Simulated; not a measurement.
# Run report: C2H5BrSi, single-point calculation

The run: single-point calculation of C2H5BrSi. Method and program: UKS r2SCAN0-d3bj/def2-SVPD.

Some settings of this run were made unusual or wrong on purpose. The geometry comes from this level: PBE0-D4/def2-TZVP.

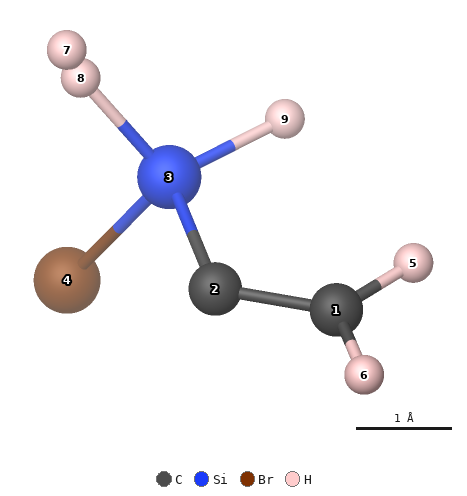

**Figure 1.** The input geometry (ball-and-stick view, seen at a tilt; atoms are numbered from 1 in the order of the input). Bond lengths as drawn: Br–Si 2.23 Å, C–C 1.33 Å, C–H 1.09 Å, C–Si 1.85 Å, H–H 0.43 Å and H–Si 1.48 Å.

The input:
```yaml
crystal:
  periodic: [false, false, false]
  atoms:
    - {symbol: C, position_ang: [-0.405817, 1.503790, -0.203175]}
    - {symbol: C, position_ang: [0.453632, 0.497430, -0.339723]}
    - {symbol: Si, position_ang: [0.141654, -1.157486, 0.421355]}
    - {symbol: Br, position_ang: [-0.025684, -2.710934, -1.167920]}
    - {symbol: H, position_ang: [-1.333417, 1.391871, 0.351446]}
    - {symbol: H, position_ang: [-0.224590, 2.482347, -0.638776]}
    - {symbol: H, position_ang: [1.554962, -1.536098, 1.601404]}
    - {symbol: H, position_ang: [1.254962, -1.586098, 1.301404]}
    - {symbol: H, position_ang: [-1.137373, -1.124465, 1.170146]}
basis:
  gaussian: {orbitals: def2-SVPD, point_charges: [{charge: 2.00, position_ang: [4.329, 0.567, -0.726]}]}
magnetization: {spin_polarized: true, initial_magnetization: 0}
hamiltonian: {xc: {name: r2SCAN0}, dispersion: d3bj}
```

Hardware: 4 threads of Intel Xeon @ 2.60GHz, 23 GiB of memory available, shared host.

Command:
```bash
dft run in.yaml --threads 4 --pin off --events-out ev --progress --plain --max-ram 10444MiB
```

What the program printed:
```
Warning: the engine holds no damping parameters fitted to this dispersion correction and functional, so the run takes those fitted to r2scan0 beside the three-body term, which d3bj leaves out (hamiltonian.dispersion, under Limitations)
Functional definition: r2SCAN0
  name "r2SCAN0"
  cite "Bursch, Neugebauer, Ehlert & Grimme, J. Chem. Phys. 156, 134105 (2022) doi:10.1063/5.0086040"
  cite "Furness, Kaplan, Ning, Perdew & Sun, J. Phys. Chem. Lett. 11, 8208 (2020) doi:10.1021/acs.jpclett.0c02405"
  cite "Furness, Kaplan, Ning, Perdew & Sun, J. Phys. Chem. Lett. 11, 9248 (2020) doi:10.1021/acs.jpclett.0c03077"
  parent r2scan
  parameter a = 0.25
  parameter k0 = 0.174
  parameter k1 = 0.065
  parameter a1 = 4.9479
  exchange = (1 - a)*r2scan_x(k0 = k0, k1 = k1, a1 = a1) + a*exact_x
  correlation = r2scan_c
1380 factors; their error is unknown
mean field evaluation 1: about -80047.0505 eV, gradient 3.7e1 eV
mean field evaluation 2: about -79988.8250 eV, gradient 8.2e1 eV
mean field evaluation 4: about -80055.3348 eV, gradient 8.4e0 eV
mean field evaluation 8: about -80055.7387 eV, gradient 1.4e-1 eV
mean field evaluation 16: about -80055.9433 eV, gradient 1.8e-4 eV
mean field evaluation 32: about -80054.6251 eV, gradient 6.5e0 eV
mean field -80055.94327963 eV, -2942.0016516591 hartree, gradient 9.0e-6 eV, S^2 0.000000; 2 other end points of the search recorded, 0 dependent functions left out
reference -80055.94331237 eV, -2942.0016528623 hartree; 33, 33 occupied and 112, 112 virtual orbitals, 1380 factors
Total energy: -80056.01527186 eV, -2942.0042973246 hartree
```

Outcome:

| quantity | value |
| --- | --- |
| outcome | converged |
| total energy | −80056.0153 eV |
| mean-field energy | −80055.9433 eV |
| dispersion energy | −0.0720 eV |
| SCF solution under orbital rotations | stable |
| wall time | 13 s (CPU time 46 s) |
| peak memory | 0.88 GiB |

What went wrong:

A setting was made wrong on purpose: two atoms are placed far too close. The program still converged; that alone doesn't make its numbers results for the intended system. The program warns: the dispersion correction has no parameters fitted for this combination and takes those fitted for R2SCAN0 with other terms.
